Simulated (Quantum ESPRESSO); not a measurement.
# Monolayer T-TaS2, strain +2 %: surface electronic structure, part 3 of 3

Aim: the bands that angle-resolved photoemission would see on monolayer T-TaS2, strain +2 %, and the vacuum level. The plain 1×1 cell leaves out the charge-density wave that the real sheet forms. Spin–orbit coupling is left out of the bands unless a step names it.

Quantum ESPRESSO 7.5; DFT, PBEsol, plane waves, ultrasoft GBRV pseudopotentials, scalar-relativistic.

So far, work function, upper face (eV): step 4 (planar potential and vacuum level) 5.07.

### Step 5. Bands by layer

The bands are solved at chosen points on the fixed potential, and their plane-wave coefficients give each state's share by layer.

Contents of bands.in:

```
&control
  calculation = 'bands'
  prefix = 'pes'
  outdir = './tmp'
  pseudo_dir = './pp'
  verbosity = 'high'
/
&system
  ibrav = 0
  nat = 3
  ntyp = 2
  ecutwfc = 40.0
  ecutrho = 200.0
  occupations = 'smearing'
  nbnd = 21
  smearing = 'fd'
  degauss = 0.00147
  nspin = 2
  starting_magnetization(2) = -0.046
/
&electrons
  conv_thr = 1.8e-08
  mixing_beta = 0.3
  electron_maxstep = 120
  mixing_mode = 'local-TF'
  diago_full_acc = .true.
/
ATOMIC_SPECIES
S 32.0600 s_pbesol_v1.4.uspp.F.UPF
Ta 180.9479 ta_pbesol_v1.uspp.F.UPF
CELL_PARAMETERS angstrom
 3.416999890 0.000000000 0.000000000
 -1.708499950 2.959207330 0.000000000
 0.000000000 0.000000000 17.929999630
ATOMIC_POSITIONS crystal
S 0.333333330 0.666666670 0.582443940
Ta 0.000000000 0.000000000 0.500000000
S 0.666666670 0.333333330 0.417556060
K_POINTS crystal
48
 0.33333333 0.33333333 0.00000000 1
 0.31666667 0.31666667 0.00000000 1
 0.30000000 0.30000000 0.00000000 1
 0.28333333 0.28333333 0.00000000 1
 0.26666667 0.26666667 0.00000000 1
 0.25000000 0.25000000 0.00000000 1
 ! [... 40 more points ...]
 0.36666667 0.26666667 0.00000000 1
 0.35000000 0.30000000 0.00000000 1
```

Command:

```
$ OMP_NUM_THREADS=1 mpirun -n 4 pw.x -nk 4 -in bands.in > bands.out
```

The program printed:

```text
[banner, memory and clock lines left out]
Program PWSCF v.7.5 starts

          URL

     Atomic positions and unit cell read from directory:
     ./tmp/pes.save/

     Message from routine setup:
     using ibrav=0 with symmetry is DISCOURAGED, use correct ibrav instead

     G-vector sticks info

     bravais-lattice index     =            0
     lattice parameter (alat)  =       6.4572  a.u.
     unit-cell volume          =    1223.4810 (a.u.)^3
     number of atoms/cell      =            3
     number of atomic types    =            2
     number of electrons       =        25.00
     number of Kohn-Sham states=           21
     kinetic-energy cutoff     =      40.0000  Ry
     charge density cutoff     =     200.0000  Ry
     Exchange-correlation= SLA  PW   PSX  PSC
                           (   1   4  10   8   0   0   0)

     celldm(1)=   6.457194  celldm(2)=   0.000000  celldm(3)=   0.000000
     celldm(4)=   0.000000  celldm(5)=   0.000000  celldm(6)=   0.000000

     crystal axes: (cart. coord. in units of alat)
               a(1) = (   1.000000   0.000000   0.000000 )
               a(2) = (  -0.500000   0.866025   0.000000 )
               a(3) = (   0.000000   0.000000   5.247293 )

     reciprocal axes: (cart. coord. in units 2 pi/alat)
               b(1) = (  1.000000  0.577351 -0.000000 )
               b(2) = (  0.000000  1.154701  0.000000 )
               b(3) = (  0.000000 -0.000000  0.190574 )

     PseudoPot. # 1 for S  read from file:
     ./pp/s_pbesol_v1.4.uspp.F.UPF
     Pseudo is Ultrasoft + core correction, Zval =  6.0
     Generated by new atomic code, or converted to UPF format
     Using radial grid of  907 points,  6 beta functions with:
                l(1) =   0
                l(2) =   0
                l(3) =   1
                l(4) =   1
                l(5) =   2
                l(6) =   2
     Q(r) pseudized with  8 coefficients,  rinner =    1.300   1.300   1.300
                                                       1.300   1.300

     PseudoPot. # 2 for Ta read from file:
     ./pp/ta_pbesol_v1.uspp.F.UPF
     Pseudo is Ultrasoft + core correction, Zval = 13.0
     Generated by new atomic code, or converted to UPF format
     Using radial grid of  921 points,  7 beta functions with:
                l(1) =   0
                l(2) =   0
                l(3) =   1
                l(4) =   1
                l(5) =   2
                l(6) =   2
                l(7) =   3
     Q(r) pseudized with  6 coefficients,  rinner =    1.300   1.300   1.300
                                                       1.300   1.300   1.300
                                                       1.300

     atomic species   valence    mass     pseudopotential
     S                 6.00    32.06000     S ( 1.00)
     Ta               13.00   180.94790     Ta( 1.00)

     Starting magnetic structure
     atomic species   magnetization
     S               0.000
     Ta             -0.046

     12 Sym. Ops., with inversion, found

                                    s                        frac. trans.

      isym =  1     identity

 cryst.   s( 1) = (     1          0          0      )
                  (     0          1          0      )
                  (     0          0          1      )

 cart.    s( 1) = (  1.0000000  0.0000000  0.0000000 )
                  (  0.0000000  1.0000000  0.0000000 )
                  (  0.0000000  0.0000000  1.0000000 )

      isym =  2     180 deg rotation - cart. axis [1,0,0]

 cryst.   s( 2) = (     1          0          0      )
                  (    -1         -1          0      )
                  (     0          0         -1      )

 cart.    s( 2) = (  1.0000000  0.0000000  0.0000000 )
                  (  0.0000000 -1.0000000  0.0000000 )
                  (  0.0000000  0.0000000 -1.0000000 )

      isym =  3     120 deg rotation - cryst. axis [0,0,1]

 cryst.   s( 3) = (     0          1          0      )
                  (    -1         -1          0      )
                  (     0          0          1      )

 cart.    s( 3) = ( -0.5000000 -0.8660258  0.0000000 )
[...]
isym =  4     120 deg rotation - cryst. axis [0,0,-1]

 cryst.   s( 4) = (    -1         -1          0      )
[...]
cart.    s( 4) = ( -0.5000000  0.8660258  0.0000000 )
[...]
isym =  5     180 deg rotation - cryst. axis [0,1,0]

 cryst.   s( 5) = (    -1         -1          0      )
[...]
cart.    s( 5) = ( -0.5000000 -0.8660258  0.0000000 )
[...]
isym =  6     180 deg rotation - cryst. axis [1,1,0]

 cryst.   s( 6) = (     0          1          0      )
[...]
cart.    s( 6) = ( -0.5000000  0.8660258  0.0000000 )
[...]
isym =  7     inversion

 cryst.   s( 7) = (    -1          0          0      )
[...]
cart.    s( 7) = ( -1.0000000 -0.0000000  0.0000000 )
[...]
isym =  8     inv. 180 deg rotation - cart. axis [1,0,0]

 cryst.   s( 8) = (    -1          0          0      )
[...]
cart.    s( 8) = ( -1.0000000 -0.0000000  0.0000000 )
[...]
isym =  9     inv. 120 deg rotation - cryst. axis [0,0,1]

 cryst.   s( 9) = (     0         -1          0      )
[...]
k(    5) = (   0.2666667   0.4618804   0.0000000), wk =   0.0208333
        k(    6) = (   0.2500000   0.4330129   0.0000000), wk =   0.0208333
        k(    7) = (   0.2333333   0.4041454   0.0000000), wk =   0.0208333
        k(    8) = (   0.2166667   0.3752779   0.0000000), wk =   0.0208333
        k(    9) = (   0.2000000   0.3464103   0.0000000), wk =   0.0208333
        k(   10) = (   0.1833333   0.3175428   0.0000000), wk =   0.0208333
[...]
cryst. coord.
[...]
k(   44) = (   0.4166667   0.1666667   0.0000000), wk =   0.0208333
        k(   45) = (   0.4000000   0.2000000   0.0000000), wk =   0.0208333
        k(   46) = (   0.3833333   0.2333333   0.0000000), wk =   0.0208333
        k(   47) = (   0.3666667   0.2666667   0.0000000), wk =   0.0208333
        k(   48) = (   0.3500000   0.3000000   0.0000000), wk =   0.0208333

     Dense  grid:    58659 G-vectors     FFT dimensions: (  30,  30, 160)

     Smooth grid:    41723 G-vectors     FFT dimensions: (  25,  25, 144)

     Dynamical RAM for                 wfc:       1.67 MB

     Dynamical RAM for     wfc (w. buffer):       1.67 MB

     Dynamical RAM for           str. fact:       1.79 MB

     Dynamical RAM for           local pot:       0.00 MB

     Dynamical RAM for          nlocal pot:       4.87 MB

     Dynamical RAM for                qrad:       4.24 MB

     Dynamical RAM for          rho,v,vnew:      11.96 MB

     Dynamical RAM for           G-vectors:       3.67 MB

     Dynamical RAM for          h,s,v(r/c):       0.08 MB

     Dynamical RAM for          <psi|beta>:       0.02 MB

     Dynamical RAM for                 psi:       3.35 MB

     Dynamical RAM for                hpsi:       3.35 MB

     Dynamical RAM for                spsi:       3.35 MB

     Dynamical RAM for      wfcinit/wfcrot:       3.36 MB

     Dynamical RAM for           addusdens:      80.78 MB

     Generating pointlists ...
     new r_m :   0.2976 (alat units)  1.9216 (a.u.) for type    1
     new r_m :   0.2976 (alat units)  1.9216 (a.u.) for type    2

     The potential is recalculated from file :
     ./tmp/pes.save/charge-density

     negative rho (up, down):  4.760E-02 4.760E-02
     Starting wfcs are   21 randomized atomic wfcs

     Band Structure Calculation
     Davidson diagonalization with overlap

     Computing kpt #:     1  of    24 on this pool

     Computing kpt #:     2  of    24 on this pool

     Computing kpt #:     3  of    24 on this pool

     Computing kpt #:     4  of    24 on this pool

     Computing kpt #:     5  of    24 on this pool

     Computing kpt #:     6  of    24 on this pool

     Computing kpt #:     7  of    24 on this pool

     Computing kpt #:     8  of    24 on this pool

     Computing kpt #:     9  of    24 on this pool

     Computing kpt #:    10  of    24 on this pool

[...]
Computing kpt #:    20  of    24 on this pool

     Computing kpt #:    21  of    24 on this pool

     Computing kpt #:    22  of    24 on this pool

     Computing kpt #:    23  of    24 on this pool

     Computing kpt #:    24  of    24 on this pool

     ethr =  7.20E-11,  avg # of iterations = 57.1

     End of band structure calculation

 ------ SPIN UP ------------

          k = 0.3333 0.5774 0.0000 (  5214 PWs)   bands (ev):

   -69.0612 -35.6628 -35.6628 -35.4395 -12.9822 -12.9822  -5.6445  -5.4494
    -5.4494  -3.7176  -3.7176  -3.5433   0.8861   1.5233   1.5233   4.1338
     4.1338   6.3507   8.0551   8.0551   8.1097

          k = 0.3167 0.5485 0.0000 (  5198 PWs)   bands (ev):

   -69.0612 -35.6740 -35.6499 -35.4397 -13.0162 -12.9586  -5.7662  -5.4529
    -5.2910  -3.7944  -3.7075  -3.4792   0.8511   1.4160   1.6715   3.9009
     4.3819   6.3530   7.8005   7.8801   8.4641

          k = 0.3000 0.5196 0.0000 (  5194 PWs)   bands (ev):

   -69.0613 -35.6828 -35.6369 -35.4404 -13.0494 -12.9589  -5.8982  -5.4473
    -5.0663  -3.8932  -3.7306  -3.3622   0.7878   1.3092   1.8516   3.6891
     4.6396   6.3596   7.5223   7.6452   8.7383

          k = 0.2833 0.4907 0.0000 (  5202 PWs)   bands (ev):

   -69.0616 -35.6887 -35.6240 -35.4415 -13.0810 -12.9867  -5.9765  -5.4379
    -4.8403  -3.9700  -3.7902  -3.2265   0.7230   1.2053   2.0151   3.5197
     4.8793   6.3711   7.2681   7.4041   8.4129

          k = 0.2667 0.4619 0.0000 (  5194 PWs)   bands (ev):

   -69.0619 -35.6910 -35.6110 -35.4432 -13.1105 -13.0438  -5.9940  -5.4297
    -4.6251  -4.0103  -3.8834  -3.0782   0.6568   1.1055   2.1381   3.4026
     5.0619   6.3893   7.0620   7.1997   8.0109

          k = 0.2500 0.4330 0.0000 (  5192 PWs)   bands (ev):

[...]
5.1371   6.4154   6.9318   7.0512   7.6566

          k = 0.2333 0.4041 0.0000 (  5201 PWs)   bands (ev):

[...]
5.0721   6.4416   6.8718   6.9296   7.3999

          k = 0.2167 0.3753 0.0000 (  5203 PWs)   bands (ev):

[...]
4.8860   6.4121   6.8037   6.8100   7.2709

          k = 0.2000 0.3464 0.0000 (  5207 PWs)   bands (ev):

[...]
4.6266   6.2335   6.6481   6.8062   7.1288

          k = 0.1833 0.3175 0.0000 (  5245 PWs)   bands (ev):

[...]
4.3345   5.9761   6.4159   6.8702   6.9346

[...]
------ SPIN DOWN ----------

[...]
k = 0.4167 0.4330 0.0000 (  5212 PWs)   bands (ev):

[...]
4.8420   5.9924   6.2790   7.9135   8.2529

          k = 0.4000 0.4619 0.0000 (  5222 PWs)   bands (ev):

[...]
4.8169   6.3377   6.3835   7.9088   8.5261

          k = 0.3833 0.4907 0.0000 (  5216 PWs)   bands (ev):

[...]
-4.7256  -3.9128  -3.8403  -3.2276   0.4522   1.7146   1.7975   3.6597
     4.7247   6.3601   6.7972   7.9840   8.6446

          k = 0.3667 0.5196 0.0000 (  5212 PWs)   bands (ev):

   -69.0598 -35.6845 -35.6326 -35.4379 -13.0810 -12.9153  -5.9965  -5.4006
    -5.0163  -3.8353  -3.8005  -3.3484   0.6668   1.5695   1.7224   3.7541
     4.5691   6.3599   7.2243   8.0822   8.5768

          k = 0.3500 0.5485 0.0000 (  5210 PWs)   bands (ev):

   -69.0597 -35.6730 -35.6473 -35.4375 -13.0248 -12.9482  -5.7901  -5.4320
    -5.2851  -3.7555  -3.7524  -3.4713   0.8307   1.4864   1.6294   3.9185
     4.3652   6.3545   7.6552   8.1245   8.3616

     XML data file, pseudopotentials, collected wavefunctions

                                        0.00s GPU  (    1378 calls)
```

Run time: 74 s. Hardware: 4 MPI ranks of Intel Xeon at 2.50GHz (Skylake/Cascade Lake), shared host; 4.9 min of CPU time.

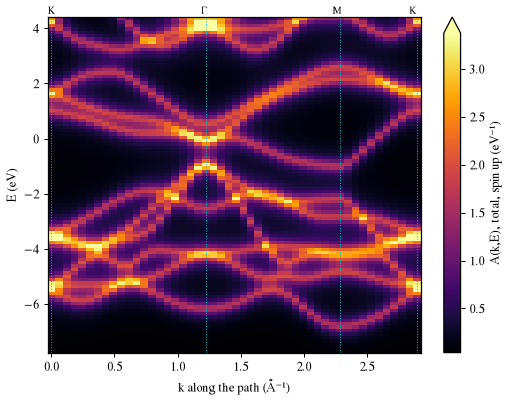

A(k,E), total, spin up over k along the path and E. Zero: Fermi level.

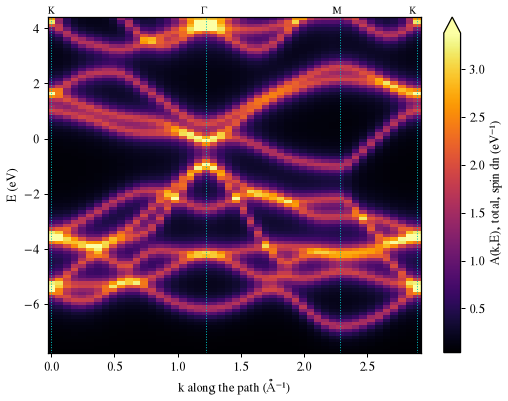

A(k,E), total, spin dn over k along the path and E. Zero: Fermi level.

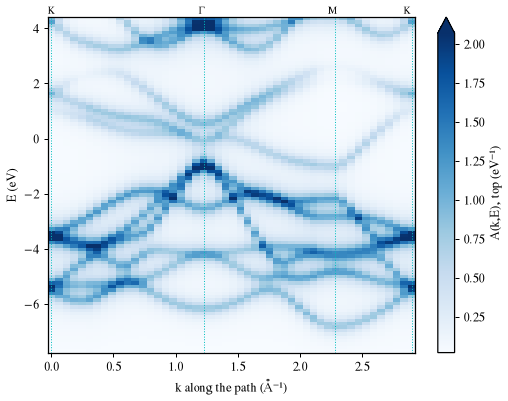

A(k,E), top over k along the path and E. Zero: Fermi level.

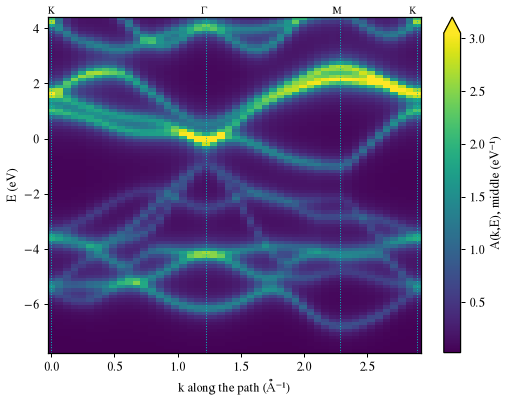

A(k,E), middle over k along the path and E. Zero: Fermi level.

Peaks of A(k,E) at the labelled points: for each region the eleven nearest the zero at most, each over 6 % of that point's highest, and the highest may be left out; weight and spread sum the levels within three half widths or 0.3 eV, so near peaks share levels. Peaks of the spectral function, the first 40 of 59 rows:

| point | weight on | E (eV) | A (1/eV) | weight near the peak | rms spread of levels (eV) |
| --- | --- | --- | --- | --- | --- |
| K | total | -5.36 | 8.246 | 6 | 0.092 |
| K | total | -3.56 | 8.448 | 6 | 0.082 |
| K | total | 1.02 | 3.813 | 2 | 0.001 |
| K | total | 1.64 | 6.712 | 4 | 0.001 |
| K | total | 4.26 | 6.413 | 4 | 0.001 |
| K | top | -5.36 | 2.16 | 1.594 | 0.094 |
| K | top | -3.54 | 2.523 | 1.841 | 0.086 |
| K | top | 1.04 | 0.299 | 0.125 | 0.001 |
| K | top | 1.64 | 0.967 | 0.588 | 0.001 |
| K | top | 4.26 | 1.168 | 0.73 | 0.001 |
| K | middle | -5.36 | 1.575 | 1.097 | 0.084 |
| K | middle | -3.6 | 1.995 | 1.281 | 0.049 |
| K | middle | 1.02 | 2.227 | 1.197 | 0.001 |
| K | middle | 1.64 | 3.579 | 2.128 | 0.001 |
| K | middle | 4.26 | 2.683 | 1.671 | 0.001 |
| Γ | total | -6.16 | 3.282 | 2 | 0.001 |
| Γ | total | -4.18 | 6.497 | 4 | 0 |
| Γ | total | -2.52 | 3.45 | 2 | 0 |
| Γ | total | -0.96 | 6.821 | 4 | 0 |
| Γ | total | -0.06 | 7.015 | 4 | 0.002 |
| Γ | total | 0.56 | 3.934 | 2 | 0.001 |
| Γ | total | 4.1 | 8.789 | 8 | 0.246 |
| Γ | top | -6.16 | 0.816 | 0.499 | 0.001 |
| Γ | top | -4.18 | 1.289 | 0.786 | 0 |
| Γ | top | -2.52 | 1.076 | 0.632 | 0 |
| Γ | top | -0.96 | 2.624 | 1.606 | 0 |
| Γ | top | -0.06 | 0.797 | 0.368 | 0.002 |
| Γ | top | 0.58 | 0.922 | 0.508 | 0.001 |
| Γ | top | 4.1 | 2.59 | 2.416 | 0.248 |
| Γ | middle | -6.16 | 1.379 | 0.844 | 0.001 |
| Γ | middle | -4.18 | 2.764 | 1.715 | 0 |
| Γ | middle | -2.54 | 0.639 | 0.351 | 0 |
| Γ | middle | -0.94 | 0.605 | 0.236 | 0 |
| Γ | middle | -0.06 | 4.031 | 2.464 | 0.002 |
| Γ | middle | 0.56 | 1.259 | 0.552 | 0.001 |
| Γ | middle | 4.06 | 2.451 | 1.747 | 0.194 |
| M | total | -6.8 | 3.276 | 2 | 0.001 |
| M | total | -4.8 | 3.888 | 4 | 0.272 |
| M | total | -4.2 | 5.567 | 4 | 0.098 |
| M | total | -2.82 | 3.688 | 2 | 0 |

States with weight above 0.08 nearest the zero at K of the zone, within the window kept, -6.8 to 4.4 eV (levels that the program groups as degenerate share a row):

| E (eV) | weight, total | weight, top | weight, middle | spin |
| --- | --- | --- | --- | --- |
| -3.60 | 2.00 | 0.54 | 0.58 | up |
| -3.60 | 2.00 | 0.54 | 0.58 | down |
| -3.43 | 1.00 | 0.38 | 0.06 | down |
| -3.43 | 1.00 | 0.38 | 0.06 | up |
| 1.00 | 1.00 | 0.06 | 0.60 | up |
| 1.01 | 1.00 | 0.06 | 0.60 | down |
| 1.64 | 2.00 | 0.29 | 1.06 | up |
| 1.64 | 2.00 | 0.29 | 1.06 | down |
| 4.25 | 2.00 | 0.36 | 0.83 | up |
| 4.25 | 2.00 | 0.36 | 0.83 | down |

States with weight above 0.08 nearest the zero at Γ of the zone, within the window kept, -6.8 to 4.4 eV (levels that the program groups as degenerate share a row):

| E (eV) | weight, total | weight, top | weight, middle | spin |
| --- | --- | --- | --- | --- |
| -2.53 | 1.00 | 0.32 | 0.17 | down |
| -2.53 | 1.00 | 0.32 | 0.17 | up |
| -0.97 | 2.00 | 0.80 | 0.12 | down |
| -0.97 | 2.00 | 0.80 | 0.12 | up |
| -0.07 | 2.00 | 0.18 | 1.23 | up |
| -0.07 | 2.00 | 0.18 | 1.23 | down |
| 0.57 | 1.00 | 0.25 | 0.28 | up |
| 0.58 | 1.00 | 0.25 | 0.28 | down |
| 4.05 | 2.00 | 0.59 | 0.72 | up |
| 4.06 | 2.00 | 0.59 | 0.72 | down |

States with weight above 0.08 nearest the zero at M of the zone, within the window kept, -6.8 to 4.4 eV (levels that the program groups as degenerate share a row):

| E (eV) | weight, total | weight, top | weight, middle | spin |
| --- | --- | --- | --- | --- |
| -2.83 | 1.00 | 0.30 | 0.20 | down |
| -2.83 | 1.00 | 0.30 | 0.20 | up |
| -2.19 | 1.00 | 0.33 | 0.10 | down |
| -2.19 | 1.00 | 0.33 | 0.10 | up |
| -0.99 | 1.00 | 0.20 | 0.32 | up |
| -0.99 | 1.00 | 0.20 | 0.32 | down |
| 2.14 | 1.00 | 0.01 | 0.84 | up |
| 2.15 | 1.00 | 0.01 | 0.84 | down |
| 2.60 | 1.00 | 0.03 | 0.72 | up |
| 2.60 | 1.00 | 0.03 | 0.72 | down |

### Step 6. Outcome

| Quantity | Value |
| --- | --- |
| work function | 5.07 eV |

In words: The Fermi level of monolayer T-TaS2, strain +2 % lies 5.07 eV below the vacuum. This material forms a charge-density wave below an ordering temperature, which the 1×1 cell can't hold. The k-mesh is coarse for a metal, so the DOS at the Fermi level and fine peaks carry mesh artefacts. The strain counts from the parent's lattice, not from this functional's own. Small or evenly spaced maxima in the DOS and spectra can be ripples of the k-mesh. Spin–orbit coupling is left out, which matters for the heavy atoms here.

[Logs are printed without paths, hosts, clocks, repeated set-up lines and the standing remarks that a program may print on its own settings, such as how far it seeks lower states.]

[Hosts, paths, dates, database ids (printed as entryN), source tags and the programs' standing remarks are cut or masked in the printed files.]

[Maps of the electrostatic potential energy from the unnamed code leave out the sawtooth potential of an applied field or a dipole correction, so their vacuum need not be flat; work functions include it.]
